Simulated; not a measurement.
**Field-gradient calculation of PbF2**

- system: PbF2 (Fm-3m, 3 atoms in the cell)
- method: DFT, PBE, plane waves, PAW, no spin polarisation

The structure derives from an entry of the Crystallography Open Database. Figures and captions count atoms from 1; the log counts them from 0 in places.

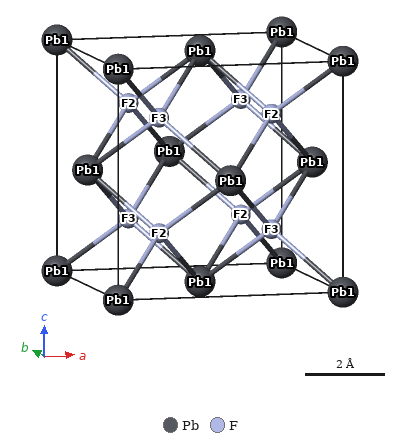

The input geometry (ball-and-stick view of the cell 4 times as large as that of the calculation, set on its symmetry axes, seen slightly off an axis; atoms are numbered from 1 in the order of the input). Near neighbours in the crystal (not all of them lie inside the picture): Pb has 8 F at 2.57 Å; F has 4 Pb at 2.57 Å.

## Results in brief

```csv
quantity,value
outcome,converged
space group (tolerance 0.01 Å),Fm-3m (225)
electrons treated,28
free energy,−13524.6959 eV
Fermi energy,7.255 eV
gap on the k-point mesh,4.44 eV
pressure,2.69 GPa
field gradient V_zz (10²¹ V/m²),zero at all sites
largest force (length of the vector),under 0.001 eV/Å
hardware,"1 thread of Arm Neoverse V2, 24 GiB of memory available, shared host"
wall time,14 s
peak memory,0.43 GiB
```

## Notes

Settings chosen away from the usual ones: crystal.symmetry = {"detect": false}, scf.initial_density.chi_scale = 0.0. Warnings of the run: the field gradients leave out spin–orbit coupling. Spin–orbit coupling is left out, which matters for Pb.

## Input file
```yaml
crystal:
  lattice:
    - [0.0, 2.96366, 2.96366]
    - [2.96366, 0.0, 2.96366]
    - [2.96366, 2.96366, 0.0]
  atoms:
    - { symbol: Pb, position: [0.0, 0.0, 0.0] }
    - { symbol: F, position: [0.25, 0.25, 0.25] }
    - { symbol: F, position: [0.75, 0.75, 0.75] }
  symmetry: { detect: false }
kpoints:
  mp_grid: { grid: [6, 6, 6] }
scf:
  occupations: { method: fermi_dirac, width: 0.02 }
  initial_density: { chi_scale: 0.0 }
hamiltonian:
  xc: pbe
  pseudopotentials: { kind: paw }
output:
  forces: true
  stress: true
  populations: true
  efg: { contact_densities: true }
```

Launched with:
```bash
dft run input.yaml --threads 1 --pin off --max-ram 3072MiB --backend cpu --events-out ev --progress --plain --runs-dir out
```

## The program's output
```
Pb: output.efg is read without spin–orbit coupling, which moves field gradients at and beside such atoms by some per cent and up to a factor of two; PAW files take it under magnetization.noncollinear and magnetization.spin_orbit
Engine: dft, aarch64-unknown-linux-gnu
Pseudopotentials: kind: paw
Pseudopotential: Pb, paw, valence charge 14, recommended cutoff 420 eV (normal), Pb.paw
Pseudopotential: F, paw, valence charge 7, recommended cutoff 420 eV (normal), F.paw
Functional definition: PBE
  parameter kappa = 0.804
  parameter beta = 0.06672455060314922
  exchange = pbe_x(kappa = kappa, mu = beta*pi^2/3)
  correlation = pbe_c(beta = beta)
Crystal: 3 atoms, lattice volume = 52.061 Å³
Basis set: ecut = 420 eV, 965 PW (Γ), exchange–correlation on 60×60×60 points (8 copies of the dense FFT grid, shifted against one another)
Bands: 18, of which v1, the nominal top of the filled ones, is band 14 counted from 1 (13 counted from 0)
Symmetry: 1 space group operations
k-points: 112 of 216 (time reversal used)
Non-local potential: Pb, projectors of the file, l = 0: 2, l = 1: 2, l = 2: 2, l = 3: 2
Non-local potential: F, projectors of the file, l = 0: 2, l = 1: 2, l = 2: 1
PAW form: soft (Blöchl's): semilocal exchange-correlation on the pseudo side does not see the compensation charge
PAW one-centre angular grid: Pb, 590 points (default); XC on 64 Gauss nodes
PAW one-centre angular grid: F, 110 points (default); XC on 64 Gauss nodes
Initial density: superposition of atomic densities (chi_scale 0, normalization cell)
Initial wavefunctions: pseudopotential atomic-orbital guess
Functional: x = pbe(κ = 0.804, μ = 0.2195149727645171), c = pbe(β = 0.06672455060314922)
SCF iter   1: F=—  HF=-13526.610436 eV  |F-HF|=—  |Δ(HF+E_count)|=         —  Δρ=1.10e-1  dr2=6.31e0  ethr=3.10e-3  ⟨swp⟩=6.0  Hψ=9426  notcnv=0
preconditioner: auto → none  [insulator: Δε(μ)=5.516 eV  Ē_g=17.903 eV  σ=0.020 eV  W_gap=1.00  n_scr=14 (ndim 8)  ℏωp=27.2 eV  f_vac=0.052  D(μ)=0.00/eV (n_scr^D=0)  ε∞_Penn≈3.3]
SCF iter   2: F=—  HF=-13525.246618 eV  |F-HF|=—  |Δ(HF+E_count)|=    1.36e0  Δρ=9.06e-2  dr2=2.11e0  ethr=3.10e-3  ⟨swp⟩=3.8  Hψ=5549  notcnv=0
SCF iter   3: F=—  HF=-13524.707531 eV  |F-HF|=—  |Δ(HF+E_count)|=   5.39e-1  Δρ=1.51e-2  dr2=1.03e-1  ethr=3.10e-3  ⟨swp⟩=2.7  Hψ=5138  notcnv=0
SCF iter   4: F=—  HF=-13524.700968 eV  |F-HF|=—  |Δ(HF+E_count)|=   6.56e-3  Δρ=5.68e-3  dr2=1.71e-2  ethr=3.68e-4  ⟨swp⟩=3.9  Hψ=5071  notcnv=0
SCF iter   5: F=—  HF=-13524.695968 eV  |F-HF|=—  |Δ(HF+E_count)|=   5.00e-3  Δρ=8.90e-4  dr2=3.14e-4  ethr=6.11e-5  ⟨swp⟩=3.3  Hψ=3561  notcnv=0
SCF iter   6: F=—  HF=-13524.695928 eV  |F-HF|=—  |Δ(HF+E_count)|=   3.98e-5  Δρ=4.43e-4  dr2=1.18e-4  ethr=1.12e-6  ⟨swp⟩=2.0  Hψ=3737  notcnv=0
SCF iter   7: F=—  HF=-13524.695904 eV  |F-HF|=—  |Δ(HF+E_count)|=   2.43e-5  Δρ=1.83e-4  dr2=1.98e-5  ethr=4.20e-7  ⟨swp⟩=1.9  Hψ=2491  notcnv=0
SCF iter   8: F=—  HF=-13524.695874 eV  |F-HF|=—  |Δ(HF+E_count)|=   2.98e-5  Δρ=3.17e-5  dr2=6.12e-7  ethr=7.05e-8  ⟨swp⟩=2.0  Hψ=2483  notcnv=0
SCF iter   9: F=-13524.695874 eV  HF=-13524.695874 eV  |F-HF|=6.08e-9  |Δ(HF+E_count)|=   9.75e-8  Δρ=4.52e-6  dr2=1.10e-8  ethr=3.57e-10  ⟨swp⟩=6.1  Hψ=9744  notcnv=0
SCF 1 converged in 9 iterations: F = -13524.695874 eV  dr2 = 1.10e-8
  greatest PAW one-centre occupation: 0.984 electrons in one spin orbital (limit 2), on the Pb atom at site 0 (counted from 0), in its partial waves of l = 2
```

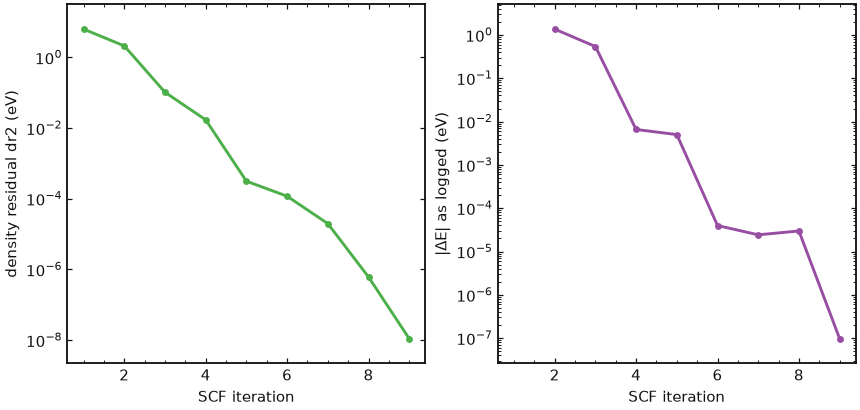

Convergence of the self-consistent field: density residual dr2 and size of the energy change against the SCF iteration. The residual falls at every step.

```
SCF converged after 9 iterations
Free energy (F): -13524.695874 eV
Harris-Foulkes:  -13524.695874 eV  (|F-HF|=6.08e-9)
Internal energy: -13524.695874 eV  (E = F + TS)
E sigma→0 (E₀):  -13524.695874 eV
Fermi energy:    7.255193 eV
--- Per-component energies (eV) ---
  E_band       = -122.956925
  E_kinetic    = 698.658425
  E_local      = -2254.075373  (includes V_loc(G=0)·N_el)
  E_nonlocal   = 496.997987
  E_hartree    = 866.204111
  E_xc         = -381.861941
  E_vxc        = -338.428008  (∫ρ·V_xc dr)
  E_paw        = -10801.722507  (= ΣΔE_a)
  E_vpaw       = -458.518534  (= ΣTr[D̂ρ^β])
  E_aug_tail   = 0.004116  (compensation charges beyond the density's cutoff)
  E_ewald      = -2148.900692
  E_smearing   = -0.000000  (= −TS)
  E_closure    = 0.000000  (closes the sum)
  Σ components = -13524.695874   (vs F -13524.695874, Δ=0.00e0)
--- Forces (eV/Å), atoms counted from 1 ---
  atom   1  Pb     0.00000092     0.00000024    -0.00000045
  atom   2  F      0.00000001     0.00000001     0.00000003
  atom   3  F      0.00000002    -0.00000003     0.00000002
  max |Σ_I F_I| component: 9.51e-7 eV/Å
--- Stress (GPa, compression-positive) ---
        2.685011       0.000000       0.000000
        0.000000       2.685012      -0.000000
        0.000000      -0.000000       2.685012
  P = ⅓ Tr σ = 2.6850 GPa (26.850 kbar)
--- PAW observables at the nuclei: V_zz in 10²¹ V/m², potentials from the cell's mean, atoms counted from 1 ---
  atom   1  Pb V_zz =    -0.000001   η = 0.0954   by run symmetry: not_imposed
            electrostatic potential = -17476.896853 V   contact ρ = 16532945.975425 e/Å³
  atom   2  F  V_zz =    -0.000000   η = 0.7895   by run symmetry: not_imposed
            electrostatic potential = -740.629979 V   contact ρ = 3128.608880 e/Å³
  atom   3  F  V_zz =    +0.000000   η = 0.5029   by run symmetry: not_imposed
            electrostatic potential = -740.629902 V   contact ρ = 3128.608881 e/Å³
--- Band table (eV; the first three rows and the last of 112) ---
  k-point 0: bands = ["-16.0740", "-15.4560", "-9.4147", "-9.4147", "-9.4147", "-9.3568", "-9.3568", "0.3933", "2.5481", "2.5481", "2.5481", "3.0424", "3.0424", "3.0424", "11.8064", "11.8064", "11.8064", "15.6756"]
  k-point 1: bands = ["-16.0222", "-15.5030", "-9.4047", "-9.4047", "-9.3603", "-9.3560", "-9.3560", "-0.0337", "2.3607", "2.4947", "2.4947", "3.0004", "3.0004", "3.6893", "11.0053", "12.0244", "12.0244", "17.0768"]
  k-point 2: bands = ["-15.8985", "-15.6132", "-9.3970", "-9.3970", "-9.3419", "-9.3419", "-9.2558", "-0.6451", "2.1182", "2.3924", "2.3924", "2.9165", "2.9165", "4.6027", "10.2492", "12.4705", "12.4705", "18.2359"]
  k-point 111: bands = ["-15.7879", "-15.7152", "-9.3982", "-9.3982", "-9.3296", "-9.3296", "-9.2058", "-0.8897", "1.9989", "2.3426", "2.3426", "2.8749", "2.8749", "4.9957", "10.0556", "12.6986", "12.6986", "18.2476"]
--- Löwdin populations: 3 sites ---
  site symbol       q [e]
     0     Pb     12.8430
     1      F      7.5391
     2      F      7.5391
  spilling = 0.002813 (of n_electrons = 28.000000)
```

## File populations.tsv
```
# site	symbol	l	j	q
# orbitals = lowdin
# n_electrons = 28.000000
# spilling = 0.002813
0	Pb	0_6S	-	1.941781
0	Pb	1_6P	-	0.903430
0	Pb	2_5D	-	9.997810
1	F	0_2S	-	1.916632
1	F	1_2P	-	5.622477
2	F	0_2S	-	1.916632
2	F	1_2P	-	5.622475
```

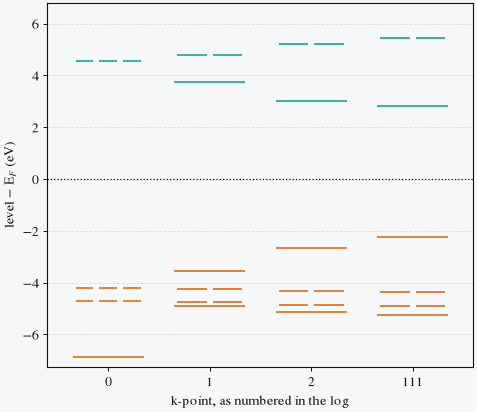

Kohn–Sham levels near the Fermi level (dotted) at the few k-points that the log prints; levels within 0.02 eV of each other stand side by side. Among these points the highest filled and lowest empty levels are 5.06 eV apart; the gap on the full mesh, 4.44 eV, has an edge at a point that isn't printed.
